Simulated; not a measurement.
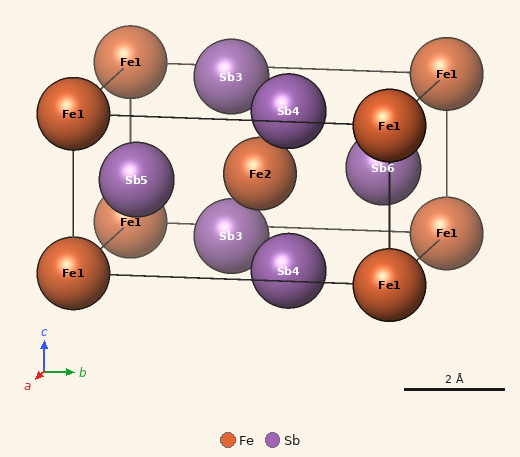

The input geometry (spheres-only view of the cell of the calculation, seen slightly off an axis; atoms are numbered from 1 in the order of the input). An atom can appear more than once, as a periodic image.

## Geometry relaxation of FeSb2 (part 1 of 2)

System: FeSb2 (6 atoms in the cell).
Method: DFT PBE, spin-orbit coupling, plane waves, PAW.

The structure derives from an entry of the Crystallography Open Database. Figures and captions count atoms from 1; the log counts them from 0 in places.

Log:
```
Engine: dft, aarch64-unknown-linux-gnu
Pseudopotentials: kind: paw_fr
Pseudopotential: Fe, paw_fr, valence charge 16, recommended cutoff 420 eV (normal), Fe.paw#standard-fr
Pseudopotential: Sb, paw_fr, valence charge 15, recommended cutoff 420 eV (normal), Sb.paw#standard-fr
Functional definition: PBE
  parameter kappa = 0.804
  parameter beta = 0.06672455060314922
  exchange = pbe_x(kappa = kappa, mu = beta*pi^2/3)
  correlation = pbe_c(beta = beta)
Crystal: 6 atoms, lattice volume = 123.459 Å³
Basis set: ecut = 420 eV, 2433 PW (Γ), exchange–correlation on 80×90×48 points (8 copies of the dense FFT grid, shifted against one another)
Bands: 112, of which v1, the nominal top of the filled ones, is band 92 counted from 1 (91 counted from 0)
Symmetry: 4 space group operations + 4 with time reversal
Magnetic group: BNS 58.397 (UNI 495), of the structure as read, at distance tolerance 5.0e-5 Å
k-points: 80 of 288 (time reversal used)
Projection manifold: j_resolved (fully-relativistic pseudo-atomic orbitals)
Non-local potential: Fe, projectors of the file, l = 0: 3, l = 1: 4, l = 2: 6, l = 3: 2
Non-local potential: Sb, projectors of the file, l = 0: 2, l = 1: 4, l = 2: 4, l = 3: 4
PAW form: soft (Blöchl's): semilocal exchange-correlation on the pseudo side does not see the compensation charge
PAW one-centre angular grid: Fe, 590 points (default); XC on 64 Gauss nodes
PAW one-centre angular grid: Sb, 590 points (default); XC on 96 Gauss nodes
Initial density: superposition of atomic densities (chi_scale 0.1, normalization cell)
Starting moments: Σ|m| = 5 μB on 2 of 6 sites
Initial wavefunctions: pseudopotential atomic-orbital guess
Functional: x = pbe(κ = 0.804, μ = 0.2195149727645171), c = pbe(β = 0.06672455060314922)
SCF iter   1: F=—  HF=-34913.383519 eV  |F-HF|=—  |Δ(HF+E_count)|=         —  Δρ=1.80e-1  dr2=5.81e1  dr2_m=6.23e0  ethr=3.10e-3  |M|=1.37e0 ∫|m|=2.04e0 μB  |m|>n=0.0e0 m-floor=0.0e0 τ_xc=0.0e0 mc-row=0.0e0  β_m=0.30  ⟨swp⟩=6.7  Hψ=41113  notcnv=0  defer=345
preconditioner: auto → Kerker (q_TF=auto, 2.598 Å⁻¹)  [metal: Δε(μ)=0.005 eV  Ē_g=19.538 eV  σ=0.050 eV  W_gap=0.06  n_scr=38 (ndim 8)  ℏωp=29.1 eV  f_vac=0.000  D(μ)=4.76/eV (n_scr^D=38)]
spin=Noncollinear: Kerker preconditioning applied to the charge; magnetization (m_x, m_y, m_z) channels mix plain (no charge-response kernel on spin).
SCF iter   2: F=—  HF=-34911.663027 eV  |F-HF|=—  |Δ(HF+E_count)|=    1.72e0  Δρ=1.60e-1  dr2=2.12e1  dr2_m=8.28e-1  ethr=3.10e-3  |M|=2.37e0 ∫|m|=3.59e0 μB  |m|>n=0.0e0 m-floor=0.0e0 τ_xc=6.9e-4 mc-row=0.0e0  β_m=0.30  ⟨swp⟩=3.7  Hψ=19797  notcnv=0  defer=1011
SCF iter   3: F=—  HF=-34909.524185 eV  |F-HF|=—  |Δ(HF+E_count)|=    2.14e0  Δρ=5.19e-2  dr2=2.51e0  dr2_m=7.64e-1  ethr=3.10e-3  |M|=2.03e0 ∫|m|=3.04e0 μB  |m|>n=0.0e0 m-floor=0.0e0 τ_xc=1.5e-3 mc-row=0.0e0  β_m=0.30  ⟨swp⟩=3.0  Hψ=18395  notcnv=0  defer=1014
SCF iter   4: F=—  HF=-34909.142682 eV  |F-HF|=—  |Δ(HF+E_count)|=   3.82e-1  Δρ=2.63e-2  dr2=3.31e-1  dr2_m=1.96e-1  ethr=2.73e-3  |M|=2.11e0 ∫|m|=3.23e0 μB  |m|>n=0.0e0 m-floor=0.0e0 τ_xc=2.3e-3 mc-row=0.0e0  β_m=1.00  ⟨swp⟩=2.9  Hψ=17967  notcnv=0  defer=1019
SCF iter   5: F=—  HF=-34909.044860 eV  |F-HF|=—  |Δ(HF+E_count)|=   9.78e-2  Δρ=1.18e-2  dr2=1.86e-1  dr2_m=3.04e-3  ethr=3.60e-4  |M|=2.07e0 ∫|m|=3.21e0 μB  |m|>n=0.0e0 m-floor=0.0e0 τ_xc=2.5e-3 mc-row=0.0e0  β_m=0.30  ⟨swp⟩=3.0  Hψ=16719  notcnv=0  defer=1018
SCF iter   6: F=—  HF=-34909.035979 eV  |F-HF|=—  |Δ(HF+E_count)|=   8.88e-3  Δρ=7.48e-3  dr2=7.05e-2  dr2_m=1.51e-2  ethr=2.02e-4  |M|=2.01e0 ∫|m|=3.08e0 μB  |m|>n=0.0e0 m-floor=0.0e0 τ_xc=3.2e-3 mc-row=0.0e0  β_m=0.30  ⟨swp⟩=2.5  Hψ=11657  notcnv=0  defer=1003
Mixer restart at iter 6: flushing history
spin-set hold released at iteration 6 (site moments contracting): the magnetisation degrees of freedom join the quasi-Newton model from the next iteration; the mixer history was flushed
SCF iter   7: F=—  HF=-34909.046970 eV  |F-HF|=—  |Δ(HF+E_count)|=   1.10e-2  Δρ=6.63e-3  dr2=9.42e-3  dr2_m=1.25e-2  ethr=7.67e-5  |M|=2.01e0 ∫|m|=3.05e0 μB  |m|>n=0.0e0 m-floor=0.0e0 τ_xc=3.8e-3 mc-row=0.0e0  β_m=0.46  ⟨swp⟩=2.0  Hψ=10345  notcnv=0  defer=1003
SCF iter   8: F=—  HF=-34909.062354 eV  |F-HF|=—  |Δ(HF+E_count)|=   1.54e-2  Δρ=8.58e-3  dr2=9.43e-2  dr2_m=2.00e-2  ethr=1.02e-5  |M|=1.97e0 ∫|m|=2.93e0 μB  |m|>n=0.0e0 m-floor=0.0e0 τ_xc=4.5e-3 mc-row=0.0e0  β_m=0.34  ⟨swp⟩=2.1  Hψ=16135  notcnv=0  defer=1006
SCF iter   9: F=—  HF=-34909.068343 eV  |F-HF|=—  |Δ(HF+E_count)|=   5.99e-3  Δρ=5.44e-3  dr2=4.23e-3  dr2_m=8.39e-3  ethr=1.02e-5  |M|=1.96e0 ∫|m|=2.84e0 μB  |m|>n=0.0e0 m-floor=0.0e0 τ_xc=5.4e-3 mc-row=0.0e0  β_m=0.72  ⟨swp⟩=2.2  Hψ=16593  notcnv=0  defer=1004
SCF iter  10: F=—  HF=-34909.074749 eV  |F-HF|=—  |Δ(HF+E_count)|=   6.41e-3  Δρ=1.78e-3  dr2=2.89e-3  dr2_m=8.98e-4  ethr=4.60e-6  |M|=1.86e0 ∫|m|=2.63e0 μB  |m|>n=0.0e0 m-floor=0.0e0 τ_xc=6.4e-3 mc-row=0.0e0  β_m=0.86  ⟨swp⟩=2.2  Hψ=17164  notcnv=0  defer=1005
SCF iter  11: F=—  HF=-34909.074971 eV  |F-HF|=—  |Δ(HF+E_count)|=   2.22e-4  Δρ=6.93e-4  dr2=1.01e-4  dr2_m=1.41e-4  ethr=3.14e-6  |M|=1.82e0 ∫|m|=2.56e0 μB  |m|>n=0.0e0 m-floor=0.0e0 τ_xc=6.2e-3 mc-row=0.0e0  β_m=0.93  ⟨swp⟩=2.0  Hψ=9888  notcnv=0  defer=1004
SCF iter  12: F=—  HF=-34909.075206 eV  |F-HF|=—  |Δ(HF+E_count)|=   2.35e-4  Δρ=5.70e-4  dr2=3.58e-4  dr2_m=5.03e-5  ethr=1.09e-7  |M|=1.80e0 ∫|m|=2.54e0 μB  |m|>n=0.0e0 m-floor=0.0e0 τ_xc=5.8e-3 mc-row=0.0e0  β_m=0.93  ⟨swp⟩=2.1  Hψ=15404  notcnv=0  defer=1004
SCF iter  13: F=—  HF=-34909.075203 eV  |F-HF|=—  |Δ(HF+E_count)|=   2.87e-6  Δρ=1.80e-4  dr2=3.83e-5  dr2_m=7.09e-7  ethr=1.09e-7  |M|=1.79e0 ∫|m|=2.52e0 μB  |m|>n=0.0e0 m-floor=0.0e0 τ_xc=5.6e-3 mc-row=0.0e0  β_m=0.96  ⟨swp⟩=2.0  Hψ=15333  notcnv=0  defer=1004
SCF iter  14: F=—  HF=-34909.075195 eV  |F-HF|=—  |Δ(HF+E_count)|=   8.27e-6  Δρ=1.85e-4  dr2=4.37e-5  dr2_m=9.55e-8  ethr=4.16e-8  |M|=1.79e0 ∫|m|=2.52e0 μB  |m|>n=0.0e0 m-floor=0.0e0 τ_xc=5.6e-3 mc-row=0.0e0  β_m=0.96  ⟨swp⟩=1.8  Hψ=8419  notcnv=0  defer=1004
SCF iter  15: F=—  HF=-34909.075192 eV  |F-HF|=—  |Δ(HF+E_count)|=   3.20e-6  Δρ=1.69e-5  dr2=3.17e-7  dr2_m=5.23e-8  ethr=4.16e-8  |M|=1.79e0 ∫|m|=2.52e0 μB  |m|>n=0.0e0 m-floor=0.0e0 τ_xc=5.6e-3 mc-row=0.0e0  β_m=0.98  ⟨swp⟩=2.0  Hψ=9479  notcnv=0  defer=1004
SCF iter  16: F=—  HF=-34909.075192 eV  |F-HF|=—  |Δ(HF+E_count)|=   2.27e-9  Δρ=6.29e-6  dr2=2.73e-8  dr2_m=1.15e-8  ethr=1.09e-10  |M|=1.79e0 ∫|m|=2.52e0 μB  |m|>n=0.0e0 m-floor=0.0e0 τ_xc=5.6e-3 mc-row=0.0e0  β_m=0.91  ⟨swp⟩=12.1  Hψ=44651  notcnv=0
SCF iter  17: F=-34909.075192 eV  HF=-34909.075192 eV  |F-HF|=7.09e-9  |Δ(HF+E_count)|=   1.46e-9  Δρ=2.51e-6  dr2=9.00e-9  dr2_m=3.13e-10  ethr=2.97e-11  |M|=1.79e0 ∫|m|=2.52e0 μB  |m|>n=0.0e0 m-floor=0.0e0 τ_xc=5.6e-3 mc-row=0.0e0  ⟨swp⟩=3.1  Hψ=24439  notcnv=0
SCF 1 converged in 17 iterations: F = -34909.075192 eV  dr2 = 9.00e-9
  greatest PAW one-centre occupation: 1.000 electrons in one spin orbital (limit 2), on the Fe atom at site 0 (counted from 0), in its partial waves of l = 1
relax step   1: F+E_penalty+E_count = -34909.07519199 eV  Δ(F+E_penalty+E_count) = +0.000e0 eV  max|allowed force component| = 3.589e-2 eV/Å  Δτ_max = 0.0000 Å  P = +0.330 GPa  Ω = 123.459 Å³  fix = [volume]  reactions: volume +0.330 GPa  (17 SCF iters, dr2 threshold 1.00e-7 eV, accepted)
Basis set: ecut = 420 eV, 2449 PW (Γ), exchange–correlation on 80×90×48 points (8 copies of the dense FFT grid, shifted against one another)
Projection manifold: j_resolved (fully-relativistic pseudo-atomic orbitals)
Initial density: handed on by an earlier stage of this run
Starting moments: Σ|m| = 5 μB on 2 of 6 sites; this step starts from the density that it was given
Initial wavefunctions: those handed on with the density
iter 1 solved again at ethr=1.97e-6 eV; its pass at ethr=3.10e-3 eV (dr2=1.81e-3 eV) is discarded
SCF iter   1: F=—  HF=-34909.074931 eV  |F-HF|=—  |Δ(HF+E_count)|=         —  Δρ=3.14e-3  dr2=1.86e-3  dr2_m=2.80e-3  ethr=1.97e-6  |M|=1.85e0 ∫|m|=2.55e0 μB  |m|>n=0.0e0 m-floor=0.0e0 τ_xc=5.6e-3 mc-row=0.0e0  β_m=0.30  ⟨swp⟩=2.5  Hψ=43676  notcnv=0
preconditioner: auto → Kerker (q_TF=auto, 2.598 Å⁻¹)  [metal: Δε(μ)=0.006 eV  Ē_g=6.850 eV  σ=0.050 eV  W_gap=0.07  n_scr=38 (ndim 8)  ℏωp=20.1 eV  f_vac=0.000  D(μ)=5.08/eV (n_scr^D=42)]
spin=Noncollinear: Kerker preconditioning applied to the charge; magnetization (m_x, m_y, m_z) channels mix plain (no charge-response kernel on spin).
SCF iter   2: F=—  HF=-34909.075282 eV  |F-HF|=—  |Δ(HF+E_count)|=   3.51e-4  Δρ=2.66e-3  dr2=9.12e-4  dr2_m=2.01e-3  ethr=1.97e-6  |M|=1.86e0 ∫|m|=2.57e0 μB  |m|>n=0.0e0 m-floor=0.0e0 τ_xc=5.6e-3 mc-row=0.0e0  β_m=0.65  ⟨swp⟩=1.1  Hψ=8968  notcnv=0
SCF iter   3: F=—  HF=-34909.076872 eV  |F-HF|=—  |Δ(HF+E_count)|=   1.59e-3  Δρ=2.83e-3  dr2=9.74e-3  dr2_m=1.24e-3  ethr=9.91e-7  |M|=1.91e0 ∫|m|=2.61e0 μB  |m|>n=0.0e0 m-floor=0.0e0 τ_xc=5.7e-3 mc-row=0.0e0  β_m=0.37  ⟨swp⟩=2.1  Hψ=17091  notcnv=0  recentre
SCF iter   4: F=—  HF=-34909.076103 eV  |F-HF|=—  |Δ(HF+E_count)|=   7.70e-4  Δρ=1.69e-3  dr2=4.06e-4  dr2_m=8.14e-4  ethr=9.91e-7  |M|=1.89e0 ∫|m|=2.60e0 μB  |m|>n=0.0e0 m-floor=0.0e0 τ_xc=5.7e-3 mc-row=0.0e0  β_m=0.52  ⟨swp⟩=2.0  Hψ=17080  notcnv=0
SCF iter   5: F=—  HF=-34909.076544 eV  |F-HF|=—  |Δ(HF+E_count)|=   4.41e-4  Δρ=5.95e-4  dr2=6.32e-6  dr2_m=1.00e-4  ethr=4.42e-7  |M|=1.94e0 ∫|m|=2.65e0 μB  |m|>n=0.0e0 m-floor=0.0e0 τ_xc=5.8e-3 mc-row=0.0e0  β_m=0.80  ⟨swp⟩=2.0  Hψ=15557  notcnv=0
SCF iter   6: F=—  HF=-34909.076597 eV  |F-HF|=—  |Δ(HF+E_count)|=   5.32e-5  Δρ=1.04e-4  dr2=1.48e-5  dr2_m=1.34e-6  ethr=6.87e-9  |M|=1.95e0 ∫|m|=2.68e0 μB  |m|>n=0.0e0 m-floor=0.0e0 τ_xc=5.8e-3 mc-row=0.0e0  β_m=0.90  ⟨swp⟩=3.0  Hψ=18264  notcnv=0
iter 7 did not close the SCF: its close was put off for a magnetic moment that had not settled (scf_convergence_deferred on its scf_iter line)
SCF iter   7: F=-34909.076597 eV  HF=-34909.076597 eV  |F-HF|=2.34e-8  |Δ(HF+E_count)|=   1.92e-7  Δρ=1.86e-5  dr2=3.76e-7  dr2_m=6.95e-8  ethr=6.52e-10  |M|=1.95e0 ∫|m|=2.68e0 μB  |m|>n=0.0e0 m-floor=0.0e0 τ_xc=5.8e-3 mc-row=0.0e0  β_m=0.95  ⟨swp⟩=5.3  Hψ=42032  notcnv=0
SCF iter   8: F=-34909.076597 eV  HF=-34909.076597 eV  |F-HF|=5.56e-9  |Δ(HF+E_count)|=   1.20e-7  Δρ=6.86e-6  dr2=3.49e-8  dr2_m=4.91e-9  ethr=4.09e-10  |M|=1.95e0 ∫|m|=2.68e0 μB  |m|>n=0.0e0 m-floor=0.0e0 τ_xc=5.8e-3 mc-row=0.0e0  ⟨swp⟩=2.3  Hψ=28393  notcnv=0
SCF 2 converged in 8 iterations: F = -34909.076597 eV  dr2 = 3.49e-8
  greatest PAW one-centre occupation: 1.000 electrons in one spin orbital (limit 2), on the Fe atom at site 1 (counted from 0), in its partial waves of l = 1
relax step   2: F+E_penalty+E_count = -34909.07659672 eV  Δ(F+E_penalty+E_count) = -1.405e-3 eV  max|allowed force component| = 8.313e-2 eV/Å  Δτ_max = 0.0117 Å  P = +0.893 GPa  Ω = 123.459 Å³  energy of the carried Pulay correction = +2.820e-17 eV  fix = [volume]  reactions: volume +0.893 GPa  (8 SCF iters, dr2 threshold 6.00e-7 eV, accepted)
Basis set: ecut = 420 eV, 2445 PW (Γ), exchange–correlation on 80×90×48 points (8 copies of the dense FFT grid, shifted against one another)
Projection manifold: j_resolved (fully-relativistic pseudo-atomic orbitals)
iter 1 solved again at ethr=8.93e-7 eV; its pass at ethr=3.10e-3 eV (dr2=8.22e-4 eV) is discarded
SCF iter   1: F=—  HF=-34909.080023 eV  |F-HF|=—  |Δ(HF+E_count)|=         —  Δρ=1.07e-3  dr2=9.70e-4  dr2_m=2.21e-4  ethr=8.93e-7  |M|=1.94e0 ∫|m|=2.67e0 μB  |m|>n=0.0e0 m-floor=0.0e0 τ_xc=5.8e-3 mc-row=0.0e0  β_m=0.30  ⟨swp⟩=2.9  Hψ=38257  notcnv=0
preconditioner: auto → Kerker (q_TF=auto, 2.598 Å⁻¹)  [metal: Δε(μ)=0.003 eV  Ē_g=6.855 eV  σ=0.050 eV  W_gap=0.04  n_scr=38 (ndim 8)  ℏωp=20.1 eV  f_vac=0.000  D(μ)=4.38/eV (n_scr^D=38)]
spin=Noncollinear: Kerker preconditioning applied to the charge; magnetization (m_x, m_y, m_z) channels mix plain (no charge-response kernel on spin).
SCF iter   2: F=—  HF=-34909.080012 eV  |F-HF|=—  |Δ(HF+E_count)|=   1.04e-5  Δρ=8.07e-4  dr2=4.55e-4  dr2_m=1.13e-4  ethr=8.93e-7  |M|=1.94e0 ∫|m|=2.67e0 μB  |m|>n=0.0e0 m-floor=0.0e0 τ_xc=5.8e-3 mc-row=0.0e0  β_m=0.33  ⟨swp⟩=2.0  Hψ=10499  notcnv=0
SCF iter   3: F=—  HF=-34909.080006 eV  |F-HF|=—  |Δ(HF+E_count)|=   6.36e-6  Δρ=6.22e-4  dr2=4.41e-4  dr2_m=1.09e-4  ethr=4.95e-7  |M|=1.93e0 ∫|m|=2.66e0 μB  |m|>n=0.0e0 m-floor=0.0e0 τ_xc=5.8e-3 mc-row=0.0e0  β_m=0.18  ⟨swp⟩=2.0  Hψ=10722  notcnv=0
SCF iter   4: F=—  HF=-34909.080004 eV  |F-HF|=—  |Δ(HF+E_count)|=   2.16e-6  Δρ=4.33e-4  dr2=3.55e-5  dr2_m=5.33e-5  ethr=4.80e-7  |M|=1.93e0 ∫|m|=2.66e0 μB  |m|>n=0.0e0 m-floor=0.0e0 τ_xc=5.8e-3 mc-row=0.0e0  β_m=0.34  ⟨swp⟩=1.8  Hψ=9187  notcnv=0
SCF iter   5: F=—  HF=-34909.080028 eV  |F-HF|=—  |Δ(HF+E_count)|=   2.41e-5  Δρ=2.35e-4  dr2=2.90e-5  dr2_m=1.57e-5  ethr=3.85e-8  |M|=1.92e0 ∫|m|=2.65e0 μB  |m|>n=0.0e0 m-floor=0.0e0 τ_xc=5.8e-3 mc-row=0.0e0  β_m=0.56  ⟨swp⟩=2.0  Hψ=15886  notcnv=0
SCF iter   6: F=—  HF=-34909.080034 eV  |F-HF|=—  |Δ(HF+E_count)|=   5.68e-6  Δρ=1.08e-4  dr2=1.61e-5  dr2_m=7.96e-7  ethr=3.15e-8  |M|=1.92e0 ∫|m|=2.65e0 μB  |m|>n=0.0e0 m-floor=0.0e0 τ_xc=5.8e-3 mc-row=0.0e0  β_m=0.68  ⟨swp⟩=2.1  Hψ=12369  notcnv=0
SCF iter   7: F=—  HF=-34909.080033 eV  |F-HF|=—  |Δ(HF+E_count)|=   3.48e-7  Δρ=3.28e-5  dr2=1.20e-6  dr2_m=1.15e-7  ethr=1.75e-8  |M|=1.92e0 ∫|m|=2.64e0 μB  |m|>n=0.0e0 m-floor=0.0e0 τ_xc=5.8e-3 mc-row=0.0e0  β_m=0.84  ⟨swp⟩=2.0  Hψ=9948  notcnv=0
SCF iter   8: F=-34909.080033 eV  HF=-34909.080033 eV  |F-HF|=3.28e-7  |Δ(HF+E_count)|=   1.10e-8  Δρ=1.74e-5  dr2=3.41e-7  dr2_m=1.67e-8  ethr=6.52e-10  |M|=1.92e0 ∫|m|=2.64e0 μB  |m|>n=0.0e0 m-floor=0.0e0 τ_xc=5.8e-3 mc-row=0.0e0  ⟨swp⟩=5.5  Hψ=31982  notcnv=0
SCF 3 converged in 8 iterations: F = -34909.080033 eV  dr2 = 3.41e-7
relax step   3: F+E_penalty+E_count = -34909.08003296 eV  Δ(F+E_penalty+E_count) = -3.436e-3 eV  max|allowed force component| = 1.555e-2 eV/Å  Δτ_max = 0.0096 Å  P = +0.754 GPa  Ω = 123.459 Å³  energy of the carried Pulay correction = +1.410e-17 eV  fix = [volume]  reactions: volume +0.754 GPa  (8 SCF iters, dr2 threshold 6.00e-7 eV, accepted)
Projection manifold: j_resolved (fully-relativistic pseudo-atomic orbitals)
Initial wavefunctions: pseudopotential atomic-orbital guess (no wavefunctions were taken with the density)
iter 1 solved again at ethr=1.88e-7 eV; its pass at ethr=3.10e-3 eV (dr2=1.73e-4 eV) is discarded
SCF iter   1: F=—  HF=-34909.079641 eV  |F-HF|=—  |Δ(HF+E_count)|=         —  Δρ=2.29e-4  dr2=1.74e-6  dr2_m=7.44e-7  ethr=1.88e-7  |M|=1.92e0 ∫|m|=2.64e0 μB  |m|>n=0.0e0 m-floor=0.0e0 τ_xc=6.0e-3 mc-row=0.0e0  β_m=0.30  ⟨swp⟩=5.0  Hψ=66235  notcnv=0  defer=3
preconditioner: auto → Kerker (q_TF=auto, 2.598 Å⁻¹)  [metal: Δε(μ)=0.001 eV  Ē_g=6.853 eV  σ=0.050 eV  W_gap=0.01  n_scr=38 (ndim 8)  ℏωp=20.1 eV  f_vac=0.000  D(μ)=4.60/eV (n_scr^D=38)]
spin=Noncollinear: Kerker preconditioning applied to the charge; magnetization (m_x, m_y, m_z) channels mix plain (no charge-response kernel on spin).
SCF iter   2: F=—  HF=-34909.079845 eV  |F-HF|=—  |Δ(HF+E_count)|=   2.04e-4  Δρ=1.62e-4  dr2=1.23e-6  dr2_m=3.61e-7  ethr=1.89e-9  |M|=1.92e0 ∫|m|=2.64e0 μB  |m|>n=0.0e0 m-floor=0.0e0 τ_xc=5.9e-3 mc-row=0.0e0  β_m=0.45  ⟨swp⟩=2.1  Hψ=13452  notcnv=0  defer=3
SCF iter   3: F=—  HF=-34909.079988 eV  |F-HF|=—  |Δ(HF+E_count)|=   1.43e-4  Δρ=9.63e-5  dr2=1.16e-6  dr2_m=1.32e-7  ethr=1.34e-9  |M|=1.92e0 ∫|m|=2.64e0 μB  |m|>n=0.0e0 m-floor=0.0e0 τ_xc=5.8e-3 mc-row=0.0e0  β_m=0.48  ⟨swp⟩=2.0  Hψ=10406  notcnv=0  defer=3
SCF iter   4: F=—  HF=-34909.080058 eV  |F-HF|=—  |Δ(HF+E_count)|=   6.96e-5  Δρ=3.27e-6  dr2=1.24e-8  dr2_m=2.93e-9  ethr=1.26e-9  |M|=1.92e0 ∫|m|=2.64e0 μB  |m|>n=0.0e0 m-floor=0.0e0 τ_xc=5.8e-3 mc-row=0.0e0  β_m=0.74  ⟨swp⟩=1.4  Hψ=9055  notcnv=0  defer=3
SCF iter   5: F=-34909.080045 eV  HF=-34909.080045 eV  |F-HF|=8.88e-10  |Δ(HF+E_count)|=   1.28e-5  Δρ=2.10e-6  dr2=5.46e-10  dr2_m=1.26e-9  ethr=5.22e-12  |M|=1.92e0 ∫|m|=2.64e0 μB  |m|>n=0.0e0 m-floor=0.0e0 τ_xc=5.8e-3 mc-row=0.0e0  ⟨swp⟩=7.0  Hψ=33373  notcnv=0
SCF 4 converged in 5 iterations: F = -34909.080045 eV  dr2 = 5.46e-10
relax step   4: F+E_penalty+E_count = -34909.08004498 eV  Δ(F+E_penalty+E_count) = -1.202e-5 eV  max|allowed force component| = 1.552e-2 eV/Å  Δτ_max = 0.0000 Å  P = +0.755 GPa  Ω = 123.459 Å³  fix = [volume]  reactions: volume +0.755 GPa  stress off target by 8.10e-2 GPa on what of the cell is left free  SCF on the basis re-selected at this cell (its energy is not comparable with the rows above)  (5 SCF iters)
```

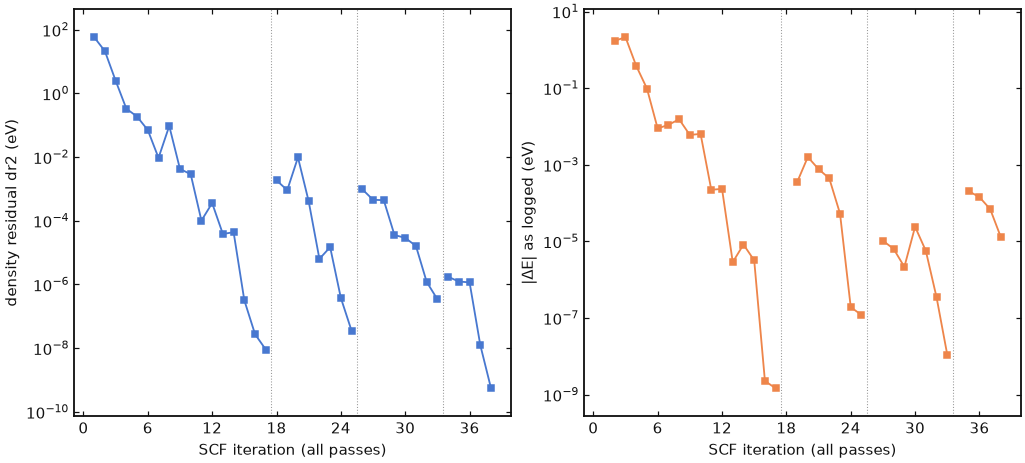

Convergence of the self-consistent field: density residual dr2 and size of the energy change against the SCF iteration. The dotted lines part the SCF passes of the relaxation: geometry steps, rejected trials and re-solves on a re-selected basis. The passes take 17, 8, 8 and 5 iterations.

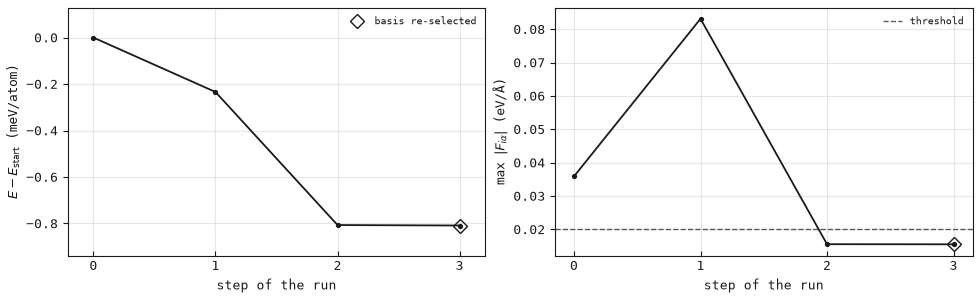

Progress of the relaxation, step by step (the first geometry is step 0 here and step 1 in the log).

The PBE fixed-volume relaxation with spin-orbit coupling behind this (6 atoms in its input) took 11 min of wall time on 4 threads of Arm Neoverse V2, with a peak memory of 2.6 GiB. Command: `dft run input.yaml --threads 4 --pin off --max-ram 7168MiB --backend cpu --events-out ev --progress --plain --runs-dir out`. The host was shared, so the time is rough. The program was a development build.
